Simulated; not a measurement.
# AsBr− (doublet): trial inputs and their diagnosis at distance As1–Br2 = 3.393 Å

1 input is run for AsBr− (doublet) as typed; the log has to tell whether the result can be used and what must change.

Program: an electronic-structure code, Gaussian basis. Level of theory: the settings change from run to run. These are calculated values, not measurements.

20 further runs of the same task are left out: 1 for a known fault of the program, 18 that didn't finish, 1 set aside as unsound or not needed.

### Step 1. The geometry

The geometry derives from a PBE0/def2-TZVPD stationary point (not a proven minimum). One bond is set to the value named and the two fragments are kept rigid. No spin-orbit coupling is included. The filled d shell of As, Br may be among the frozen orbitals whatever the setting's name suggests; the logs give the count.

2 atoms, charge -1, spin multiplicity 2.

Atoms are counted from 1 here; the program's logs count them from 0.

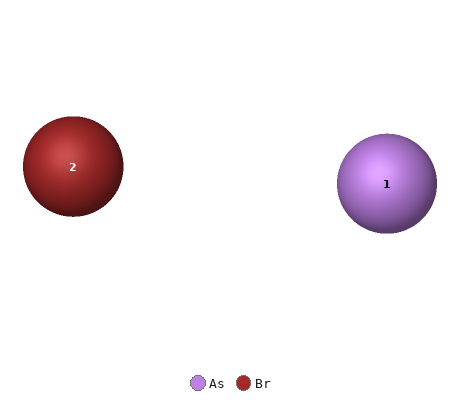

The structure; arsenic purple, bromine red; atoms are numbered from 1 in the order of the file.

### Step 2. Try 1

in.yaml reads:

```yaml
crystal:
  periodic: [false, false, false]
  atoms:
    - {symbol: As, position_ang: [0.000000, 0.000000, 0.000000]}
    - {symbol: Br, position_ang: [0.000000, 0.000000, 3.393000]}
basis:
  gaussian: {orbitals: def2-SVP}
total_charge: -1
magnetization: {spin_polarized: false, initial_magnetization: 1}
correlation: {method: sc_nevpt2, electrons: outside_noble_gas, active_space: {window: {electrons: 2, orbitals: 1}}}
```

Launch:

```bash
$ dft run in.yaml --threads 1 --pin off --events-out ev --progress --plain --max-ram 2393MiB
```

Standard output:

```text
Functional definition: HF
  name "HF"
  cite "Fock, Z. Phys. 61, 126 (1930) doi:10.1007/BF01340294"
  parent pbe
  exchange = exact_x
  correlation = 0
621 factors; integrals over basis functions are off by at most 2.9e-4 eV
mean field evaluation 1: about -130778.0071 eV, gradient 9.6e0 eV
mean field evaluation 2: about -130778.0159 eV, gradient 9.6e0 eV
mean field evaluation 4: about -130778.3404 eV, gradient 7.8e-1 eV
mean field evaluation 8: about -130778.3444 eV, gradient 1.1e-3 eV
mean field evaluation 16: about -130778.3393 eV, gradient 9.4e-1 eV
mean field evaluation 32: about -130777.4722 eV, gradient 7.0e-2 eV
mean field evaluation 64: about -130778.2080 eV, gradient 1.9e0 eV
mean field evaluation 96: about -130778.3026 eV, gradient 2.7e0 eV
mean field -130778.34441184 eV, -4806.0155123896 hartree, gradient 2.3e-6 eV, S^2 0.750000; 11 other end points of the search recorded, 0 dependent functions left out
reference -130778.34441184 eV, -4806.0155123896 hartree; 35, 34 occupied and 29, 30 virtual orbitals, 621 factors
Error: 2 electrons in 1 orbitals form no window around the highest filled level of the reference
```

Run time: 2.9 s. Hardware: 1 thread of AMD EPYC 9R45, shared host.

What is wrong: The run stopped with an error. The active window can't be built from these electrons and orbitals. To mend it, choose counts that fit the spin, the electrons and the basis.

### Step 3. How the runs ended

```csv
try,level,ended,cause,time
1,"NEVPT2(2,1)/def2-SVP",stopped by an error,the active window can't be built from these electrons and orbitals,2.9 s
```

1 stopped by an error.
